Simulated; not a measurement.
**CdCu2GeSe4: optics inputs, tried as typed**

Aim: run 2 optics inputs for CdCu2GeSe4 as typed, and read from each log whether it ends well.

Program: an electronic-structure code. Level of theory: plane waves, PAW; the settings change from run to run, as each input shows. These are calculated values, not measurements.

### 1 The structure to begin with

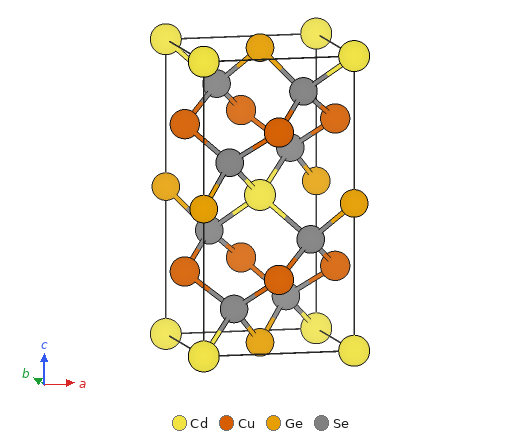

The starting structure, seen slightly off an axis (cadmium yellow, copper orange, germanium amber, selenium grey). Atoms on the faces are drawn again on the opposite ones. The cell drawn here is the conventional one, which holds 2 of the cells typed in the input.

Coordinates:

```cif
data_structure
_symmetry_space_group_name_H-M 'I-42m'
_symmetry_Int_Tables_number 121
_cell_length_a 5.7721
_cell_length_b 5.7721
_cell_length_c 11.0912
_cell_angle_alpha 90.000
_cell_angle_beta 90.000
_cell_angle_gamma 90.000
_cell_volume 369.53
loop_
_atom_site_label
_atom_site_type_symbol
_atom_site_symmetry_multiplicity
_atom_site_Wyckoff_symbol
_atom_site_fract_x
_atom_site_fract_y
_atom_site_fract_z
_atom_site_occupancy
Cd1 Cd 2 a 0.00000 0.00000 0.00000 1
Cu1 Cu 4 d 0.50000 0.00000 0.25000 1
Ge1 Ge 2 b 0.50000 0.50000 0.00000 1
Se1 Se 8 i 0.26937 0.26937 0.13525 1
```

The cell was relaxed beforehand with r2SCAN; those runs aren't shown. No spin polarisation is used.

### 2 Try 1

Input file input.yaml:

```yaml
crystal:
  lattice:
    - [-2.8860577955, 2.8860577955, 5.5455850862]
    - [2.8860577955, -2.8860577955, 5.5455850862]
    - [2.8860577955, 2.8860577955, -5.5455850862]
  atoms:
    - { symbol: Cd, position: [0.0, 0.0, 0.0] }
    - { symbol: Cu, position: [0.25, 0.75, 0.5] }
    - { symbol: Cu, position: [0.75, 0.25, 0.5] }
    - { symbol: Ge, position: [0.5, 0.5, 0.0] }
    - { symbol: Se, position: [0.4046176152, 0.4046176152, 0.5387334866] }
    - { symbol: Se, position: [0.5953823848, 0.1341158713, 0.0] }
    - { symbol: Se, position: [0.8658841287, 0.8658841287, 0.4612665134] }
    - { symbol: Se, position: [0.1341158713, 0.5953823848, 0.0] }
kpoints:
  mp_grid: { grid: [6, 6, 6] }
hamiltonian:
  xc: pbe
scf:
  occupations: { method: fermi_dirac, width: 0.02 }
output:
  optics:
    e_range: [0, 12]
    de: 0.05
    sigma: 0.1
    bands: { spectra_wanted_up_to: 12 }
```

Command:

```bash
> dft run input.yaml --threads 4 --pin off --max-ram 5529MiB --backend cpu --events-out ev --progress --plain --runs-dir out
```

What it wrote:

```text
Warning: RAYON_NUM_THREADS=4 ignored (pool sized by the plan → 4); use --threads N
Engine: dft, aarch64-unknown-linux-gnu
Pseudopotentials: kind: paw
Pseudopotential: Cd, paw, valence charge 20, recommended cutoff 420 eV (normal), Cd.paw
Pseudopotential: Cu, paw, valence charge 19, recommended cutoff 420 eV (normal), Cu.paw
Pseudopotential: Ge, paw, valence charge 14, recommended cutoff 420 eV (normal), Ge.paw
Pseudopotential: Se, paw, valence charge 16, recommended cutoff 420 eV (normal), Se.paw
Functional definition: PBE
  parameter kappa = 0.804
  parameter beta = 0.06672455060314922
  exchange = pbe_x(kappa = kappa, mu = beta*pi^2/3)
  correlation = pbe_c(beta = beta)
Crystal: 8 atoms, lattice volume = 184.764 Å³
Basis set: ecut = 420 eV, 3635 PW (Γ)
Bands: 82, of which v1, the nominal top of the filled ones, is band 68 counted from 1 (67 counted from 0)
Symmetry: 8 space group operations
Space group: I-42m (ITA 121), of the structure as read, at distance tolerance 5.7e-5 Å
k-points: 30 of 216 (time reversal used)
Non-local potential: Cd, projectors of the file, l = 0: 3, l = 1: 2, l = 2: 2, l = 3: 1
Non-local potential: Cu, projectors of the file, l = 0: 3, l = 1: 2, l = 2: 3, l = 3: 1
Non-local potential: Ge, projectors of the file, l = 0: 2, l = 1: 2, l = 2: 3, l = 3: 1
Non-local potential: Se, projectors of the file, l = 0: 2, l = 1: 2, l = 2: 3, l = 3: 1
PAW form: soft (Blöchl's): semilocal exchange-correlation on the pseudo side does not see the compensation charge
PAW one-centre angular grid: Cd, 590 points (default); XC on 64 Gauss nodes
PAW one-centre angular grid: Cu, 590 points (default); XC on 64 Gauss nodes
PAW one-centre angular grid: Ge, 590 points (default); XC on 64 Gauss nodes
PAW one-centre angular grid: Se, 590 points (default); XC on 64 Gauss nodes
Initial density: superposition of atomic densities (neutral atoms: chi_scale 0, normalization atom), corrected by the library's trained network
Initial wavefunctions: pseudopotential atomic-orbital guess
Functional: x = pbe(κ = 0.804, μ = 0.2195149727645171), c = pbe(β = 0.06672455060314922)
SCF iter   1: F=—  HF=-47678.794560 eV  |F-HF|=—  |Δ(HF+E_count)|=         —  Δρ=1.35e-3  dr2=3.02e-3  ethr=1.77e-3  ⟨swp⟩=6.0  Hψ=8849  notcnv=0  defer=4
preconditioner: auto → Resta (q_TF=auto, 2.592 Å⁻¹)  ε∞=5.6  [insulator: Δε(μ)=0.408 eV  Ē_g=10.000 eV  σ=0.020 eV  W_gap=0.67  n_scr=60 (ndim 8)  ℏωp=21.5 eV  f_vac=0.146  D(μ)=0.32/eV (n_scr^D=0)  ε∞_Penn≈5.6]
SCF iter   2: F=—  HF=-47678.795966 eV  |F-HF|=—  |Δ(HF+E_count)|=   1.41e-3  Δρ=1.44e-3  dr2=1.96e-3  ethr=2.22e-6  ⟨swp⟩=2.0  Hψ=5047  notcnv=0  defer=252
SCF iter   3: F=—  HF=-47678.795572 eV  |F-HF|=—  |Δ(HF+E_count)|=   3.93e-4  Δρ=4.40e-4  dr2=3.60e-4  ethr=1.44e-6  ⟨swp⟩=2.0  Hψ=4336  notcnv=0  defer=252
SCF iter   4: F=—  HF=-47678.795654 eV  |F-HF|=—  |Δ(HF+E_count)|=   8.12e-5  Δρ=1.39e-4  dr2=1.95e-5  ethr=2.65e-7  ⟨swp⟩=2.0  Hψ=3096  notcnv=0  defer=252
SCF iter   5: F=—  HF=-47678.795684 eV  |F-HF|=—  |Δ(HF+E_count)|=   2.99e-5  Δρ=8.89e-5  dr2=9.27e-6  ethr=1.43e-8  ⟨swp⟩=2.3  Hψ=3403  notcnv=0  defer=252
SCF iter   6: F=—  HF=-47678.795665 eV  |F-HF|=—  |Δ(HF+E_count)|=   1.86e-5  Δρ=2.45e-5  dr2=1.07e-6  ethr=6.81e-9  ⟨swp⟩=2.0  Hψ=3055  notcnv=0  defer=252
SCF iter   7: F=—  HF=-47678.795665 eV  |F-HF|=—  |Δ(HF+E_count)|=   4.09e-7  Δρ=1.06e-5  dr2=2.20e-7  ethr=7.86e-10  ⟨swp⟩=2.0  Hψ=3885  notcnv=0  defer=252
SCF iter   8: F=—  HF=-47678.795666 eV  |F-HF|=—  |Δ(HF+E_count)|=   1.86e-7  Δρ=5.04e-6  dr2=5.06e-8  ethr=1.62e-10  ⟨swp⟩=2.0  Hψ=3285  notcnv=0  defer=252
SCF iter   9: F=—  HF=-47678.795666 eV  |F-HF|=—  |Δ(HF+E_count)|=   7.00e-9  Δρ=1.87e-6  dr2=7.03e-9  ethr=3.72e-11  ⟨swp⟩=2.0  Hψ=3957  notcnv=0  defer=252
SCF iter  10: F=—  HF=-47678.795666 eV  |F-HF|=—  |Δ(HF+E_count)|=   2.28e-9  Δρ=1.11e-6  dr2=1.95e-9  ethr=5.17e-12  ⟨swp⟩=2.0  Hψ=3284  notcnv=0  defer=252
SCF iter  11: F=—  HF=-47678.795666 eV  |F-HF|=—  |Δ(HF+E_count)|=  5.97e-10  Δρ=3.37e-7  dr2=1.89e-10  ethr=1.44e-12  ⟨swp⟩=2.0  Hψ=3285  notcnv=0  defer=252
SCF iter  12: F=—  HF=-47678.795666 eV  |F-HF|=—  |Δ(HF+E_count)|=  5.82e-11  Δρ=1.34e-7  dr2=3.11e-11  ethr=1.00e-12  ⟨swp⟩=2.0  Hψ=2625  notcnv=0  defer=252
SCF iter  13: F=—  HF=-47678.795666 eV  |F-HF|=—  |Δ(HF+E_count)|=  2.18e-11  Δρ=1.11e-7  dr2=1.38e-11  ethr=1.00e-12  ⟨swp⟩=7.4  Hψ=8455  notcnv=0
SCF iter  14: F=-47678.795666 eV  HF=-47678.795666 eV  |F-HF|=3.64e-11  |Δ(HF+E_count)|=  7.28e-12  Δρ=1.62e-8  dr2=5.26e-13  ethr=1.00e-12  ⟨swp⟩=3.0  Hψ=5117  notcnv=0
SCF 1 converged in 14 iterations: F = -47678.795666 eV  dr2 = 5.26e-13
NSCF: frozen V_eff on 30 k-points
Optics k sum: 0 of 30 k-points
Optics k sum: 2 of 30 k-points
Optics k sum: 3 of 30 k-points
Optics k sum: 5 of 30 k-points
Optics k sum: 6 of 30 k-points
Optics k sum: 8 of 30 k-points
Optics k sum: 9 of 30 k-points
Optics k sum: 11 of 30 k-points
Optics k sum: 12 of 30 k-points
Optics k sum: 14 of 30 k-points
Optics k sum: 15 of 30 k-points
Optics k sum: 17 of 30 k-points
Optics k sum: 18 of 30 k-points
Optics k sum: 20 of 30 k-points
Optics k sum: 21 of 30 k-points
Optics k sum: 23 of 30 k-points
Optics k sum: 24 of 30 k-points
Optics k sum: 26 of 30 k-points
Optics k sum: 27 of 30 k-points
Optics k sum: 29 of 30 k-points
Optics k sum: 30 of 30 k-points
Optics k sum: 0 of 30 k-points
```

Wall time 4 min (4 threads of Arm Neoverse V2, shared host).

The run hit its time limit.

### 3 Try 2

input.yaml: that of step 2 with these lines changed.

```diff
@@ -17,3 +17,3 @@
 hamiltonian:
-  xc: pbe
+  xc: r2scan
 scf:
@@ -26 +26,5 @@
     bands: { spectra_wanted_up_to: 12 }
+  write_density: true
+  write_potential: true
+  elf: true
+  volumetric_format: npy
```

Command:

```bash
> dft run input.yaml --threads 4 --pin off --max-ram 5529MiB --backend cpu --events-out ev --progress --plain --runs-dir out
```

What it wrote:

```text
Warning: RAYON_NUM_THREADS=4 ignored (pool sized by the plan → 4); use --threads N
Engine: dft, aarch64-unknown-linux-gnu
Pseudopotentials: kind: paw
Pseudopotential: Cd, paw, valence charge 20, recommended cutoff 500 eV (meta_gga), Cd.paw
Pseudopotential: Cu, paw, valence charge 19, recommended cutoff 500 eV (meta_gga), Cu.paw
Pseudopotential: Ge, paw, valence charge 14, recommended cutoff 500 eV (meta_gga), Ge.paw
Pseudopotential: Se, paw, valence charge 16, recommended cutoff 500 eV (meta_gga), Se.paw
Functional definition: r2SCAN
  parameter k0 = 0.174
  parameter k1 = 0.065
  parameter a1 = 4.9479
  exchange = r2scan_x(k0 = k0, k1 = k1, a1 = a1)
  correlation = r2scan_c
Crystal: 8 atoms, lattice volume = 184.764 Å³
Basis set: ecut = 500 eV, 4709 PW (Γ), exchange–correlation on 216×216×216 points (64 copies of the dense FFT grid, shifted against one another)
Bands: 82, of which v1, the nominal top of the filled ones, is band 68 counted from 1 (67 counted from 0)
Symmetry: 8 space group operations
Space group: I-42m (ITA 121), of the structure as read, at distance tolerance 5.7e-5 Å
k-points: 30 of 216 (time reversal used)
Non-local potential: Cd, projectors of the file, l = 0: 3, l = 1: 2, l = 2: 2, l = 3: 1
Non-local potential: Cu, projectors of the file, l = 0: 3, l = 1: 2, l = 2: 3, l = 3: 1
Non-local potential: Ge, projectors of the file, l = 0: 2, l = 1: 2, l = 2: 3, l = 3: 1
Non-local potential: Se, projectors of the file, l = 0: 2, l = 1: 2, l = 2: 3, l = 3: 1
PAW form: soft (Blöchl's): semilocal exchange-correlation on the pseudo side does not see the compensation charge
PAW frozen core: Cd, regenerated for the run's functional (the file was generated under x = pbe(κ = 0.804, μ = 0.2195149727645171), c = pbe(β = 0.06672455060314922))
PAW frozen core: Cu, regenerated for the run's functional (the file was generated under x = pbe(κ = 0.804, μ = 0.2195149727645171), c = pbe(β = 0.06672455060314922))
PAW frozen core: Ge, regenerated for the run's functional (the file was generated under x = pbe(κ = 0.804, μ = 0.2195149727645171), c = pbe(β = 0.06672455060314922))
PAW frozen core: Se, regenerated for the run's functional (the file was generated under x = pbe(κ = 0.804, μ = 0.2195149727645171), c = pbe(β = 0.06672455060314922))
PAW one-centre angular grid: Cd, 590 points (default); XC on 160 Gauss nodes
PAW one-centre angular grid: Cu, 590 points (default); XC on 160 Gauss nodes
PAW one-centre angular grid: Ge, 590 points (default); XC on 160 Gauss nodes
PAW one-centre angular grid: Se, 590 points (default); XC on 160 Gauss nodes
Initial density: superposition of atomic densities (neutral atoms: chi_scale 0, normalization atom), corrected by the library's trained network
Initial wavefunctions: pseudopotential atomic-orbital guess
Functional: x = r2scan, c = r2scan; τ floored in thin density (d = 2e-4 eV/Å³)
SCF iter   1: F=—  HF=-47749.464890 eV  |F-HF|=—  |Δ(HF+E_count)|=         —  Δρ=2.10e-2  dr2=5.39e-1  dr2_τ=2.57e-2  ethr=1.77e-3  ⟨swp⟩=6.0  Hψ=8837  notcnv=0  defer=2
preconditioner: auto → Resta (q_TF=auto, 2.592 Å⁻¹)  ε∞=5.1  [insulator: Δε(μ)=0.344 eV  Ē_g=10.675 eV  σ=0.020 eV  W_gap=1.00  n_scr=60 (ndim 8)  ℏωp=21.5 eV  f_vac=0.147  D(μ)=0.00/eV (n_scr^D=0)  ε∞_Penn≈5.1]
SCF iter   2: F=—  HF=-47749.494808 eV  |F-HF|=—  |Δ(HF+E_count)|=   2.99e-2  Δρ=1.63e-2  dr2=3.01e-1  dr2_τ=3.91e-3  ethr=3.96e-4  ⟨swp⟩=2.3  Hψ=5066  notcnv=0  defer=257
SCF iter   3: F=—  HF=-47749.415283 eV  |F-HF|=—  |Δ(HF+E_count)|=   7.95e-2  Δρ=5.36e-3  dr2=3.94e-2  dr2_τ=5.66e-4  ethr=2.21e-4  ⟨swp⟩=2.0  Hψ=4406  notcnv=0  defer=257
SCF iter   4: F=—  HF=-47749.410328 eV  |F-HF|=—  |Δ(HF+E_count)|=   4.96e-3  Δρ=7.66e-4  dr2=1.01e-3  dr2_τ=4.23e-5  ethr=2.90e-5  ⟨swp⟩=2.0  Hψ=3265  notcnv=0  defer=254
SCF iter   5: F=—  HF=-47749.410563 eV  |F-HF|=—  |Δ(HF+E_count)|=   2.35e-4  Δρ=6.25e-4  dr2=5.99e-4  dr2_τ=1.06e-5  ethr=7.46e-7  ⟨swp⟩=2.0  Hψ=3286  notcnv=0  defer=254
SCF iter   6: F=—  HF=-47749.410720 eV  |F-HF|=—  |Δ(HF+E_count)|=   1.57e-4  Δρ=2.83e-4  dr2=1.08e-4  dr2_τ=1.03e-6  ethr=4.40e-7  ⟨swp⟩=2.0  Hψ=2852  notcnv=0  defer=254
SCF iter   7: F=—  HF=-47749.410718 eV  |F-HF|=—  |Δ(HF+E_count)|=   1.87e-6  Δρ=1.29e-4  dr2=2.48e-5  dr2_τ=1.10e-7  ethr=7.93e-8  ⟨swp⟩=2.0  Hψ=2417  notcnv=0  defer=254
SCF iter   8: F=—  HF=-47749.410724 eV  |F-HF|=—  |Δ(HF+E_count)|=   5.67e-6  Δρ=1.66e-5  dr2=7.96e-7  dr2_τ=2.09e-8  ethr=1.83e-8  ⟨swp⟩=2.0  Hψ=2797  notcnv=0  defer=254
SCF iter   9: F=—  HF=-47749.410794 eV  |F-HF|=—  |Δ(HF+E_count)|=   6.97e-5  Δρ=5.14e-6  dr2=7.79e-8  dr2_τ=1.63e-9  ethr=5.85e-10  ⟨swp⟩=2.0  Hψ=3886  notcnv=0  defer=254
SCF iter  10: F=—  HF=-47749.410794 eV  |F-HF|=—  |Δ(HF+E_count)|=   1.14e-8  Δρ=1.59e-6  dr2=5.45e-9  dr2_τ=1.47e-10  ethr=5.73e-11  ⟨swp⟩=2.0  Hψ=3003  notcnv=0  defer=254
SCF iter  11: F=—  HF=-47749.410794 eV  |F-HF|=—  |Δ(HF+E_count)|=   2.45e-9  Δρ=8.59e-7  dr2=9.51e-10  dr2_τ=5.31e-11  ethr=4.01e-12  ⟨swp⟩=2.0  Hψ=4186  notcnv=0  defer=254
SCF iter  12: F=—  HF=-47749.410794 eV  |F-HF|=—  |Δ(HF+E_count)|=  4.37e-11  Δρ=7.13e-7  dr2=6.26e-10  dr2_τ=3.26e-12  ethr=1.00e-12  ⟨swp⟩=2.0  Hψ=4186  notcnv=0  defer=254
SCF iter  13: F=—  HF=-47749.410794 eV  |F-HF|=—  |Δ(HF+E_count)|=  1.46e-11  Δρ=4.11e-7  dr2=2.18e-10  dr2_τ=1.12e-12  ethr=1.00e-12  ⟨swp⟩=2.0  Hψ=2732  notcnv=0  defer=254
SCF iter  14: F=—  HF=-47749.410794 eV  |F-HF|=—  |Δ(HF+E_count)|=  2.91e-11  Δρ=1.09e-7  dr2=1.66e-11  dr2_τ=1.82e-13  ethr=1.00e-12  ⟨swp⟩=1.0  Hψ=2206  notcnv=0  defer=254
SCF iter  15: F=-47749.410794 eV  HF=-47749.410794 eV  |F-HF|=2.18e-11  |Δ(HF+E_count)|=  1.46e-11  Δρ=2.41e-8  dr2=9.14e-13  dr2_τ=9.37e-15  ethr=1.00e-12  ⟨swp⟩=7.3  Hψ=7372  notcnv=0
SCF 1 converged in 15 iterations: F = -47749.410794 eV  dr2 = 9.14e-13
NSCF: frozen V_eff on 30 k-points
Optics k sum: 0 of 30 k-points
Optics k sum: 2 of 30 k-points
Optics k sum: 3 of 30 k-points
Optics k sum: 5 of 30 k-points
Optics k sum: 6 of 30 k-points
Optics k sum: 8 of 30 k-points
Optics k sum: 9 of 30 k-points
Optics k sum: 11 of 30 k-points
Optics k sum: 12 of 30 k-points
Optics k sum: 14 of 30 k-points
Optics k sum: 15 of 30 k-points
```

Run time: 4 min. Hardware: 4 threads of Arm Neoverse V2, shared host.

The run hit its time limit.

### 4 Summary

```tsv
try	settings	ended	time
1	PBE, 6×6×6, gaussian width 0.1 eV, scissors 0 eV	out of time	4 min
2	r2SCAN, 6×6×6, gaussian width 0.1 eV, scissors 0 eV	out of time	4 min
```

In words: 2 out of time. No run passed without a fault or warning, so no result is quoted.
